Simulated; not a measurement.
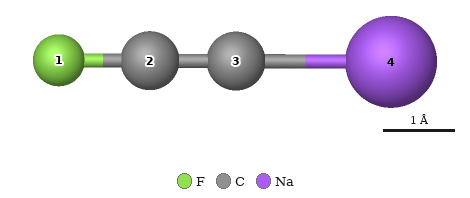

Fig. 1: The structure as given in the input (ball-and-stick view, seen on its broad side; atoms are numbered from 1 in the order of the input). Sticks mark near contacts. Bond lengths as drawn: C–C 1.22 Å, C–F 1.29 Å and C–Na 2.20 Å.

C2FNa: single-point calculation

System: C2FNa.
Method: RKS PBE-D4/def2-TZVPP.

The geometry comes from this level: PBE0-D4/def2-TZVP.

## Input file
```yaml
crystal:
  periodic: [false, false, false]
  atoms:
    - {symbol: F, position_ang: [1.095793, 1.816046, 0.094610]}
    - {symbol: C, position_ang: [0.423594, 0.715619, 0.032317]}
    - {symbol: C, position_ang: [-0.212269, -0.325258, -0.026657]}
    - {symbol: Na, position_ang: [-1.357193, -2.201588, -0.132089]}
basis:
  gaussian: {orbitals: def2-TZVPP}
hamiltonian: {xc: pbe, dispersion: d4}
```

Machine: 2 threads of Arm Neoverse V1, 23 GiB of memory available, shared host.

Run as:
```bash
dft run in.yaml --threads 2 --pin off --events-out ev --progress --plain --max-ram 4352MiB
```

## Log
```
Functional definition: PBE
  name "PBE"
  cite "Perdew, Burke & Ernzerhof, Phys. Rev. Lett. 77, 3865 (1996) doi:10.1103/PhysRevLett.77.3865"
  parent pbe
  parameter kappa = 0.804
  parameter beta = 0.06672455060314922
  exchange = pbe_x(kappa = kappa, mu = beta*pi^2/3)
  correlation = pbe_c(beta = beta)
793 factors; their error is unknown
mean field evaluation 1: about -9186.3467 eV, gradient 6.9e1 eV
mean field evaluation 2: about -9108.6068 eV, gradient 1.3e2 eV
mean field evaluation 4: about -9194.6380 eV, gradient 3.7e1 eV
mean field evaluation 8: about -9197.8158 eV, gradient 9.5e-2 eV
mean field evaluation 16: about -9197.8047 eV, gradient 2.1e-5 eV
mean field -9197.80468737 eV, -338.0130877649 hartree, gradient 2.1e-5 eV, S^2 0.000000; 0 other end points of the search recorded, 0 dependent functions left out
reference -9197.80473934 eV, -338.0130896746 hartree; 16, 16 occupied and 109, 109 virtual orbitals, 793 factors
Total energy: -9197.86075024 eV, -338.0151480372 hartree
```

## Summary

```json
{"quantity": "outcome", "value": "converged"}
{"quantity": "total energy", "value": "−9197.8608 eV"}
{"quantity": "mean-field energy", "value": "−9197.8047 eV"}
{"quantity": "dispersion energy", "value": "−0.0560 eV"}
{"quantity": "SCF solution under orbital rotations", "value": "stable"}
{"quantity": "wall time", "value": "1.1 s (CPU time 2 s)"}
{"quantity": "peak memory", "value": "0.13 GiB"}
```
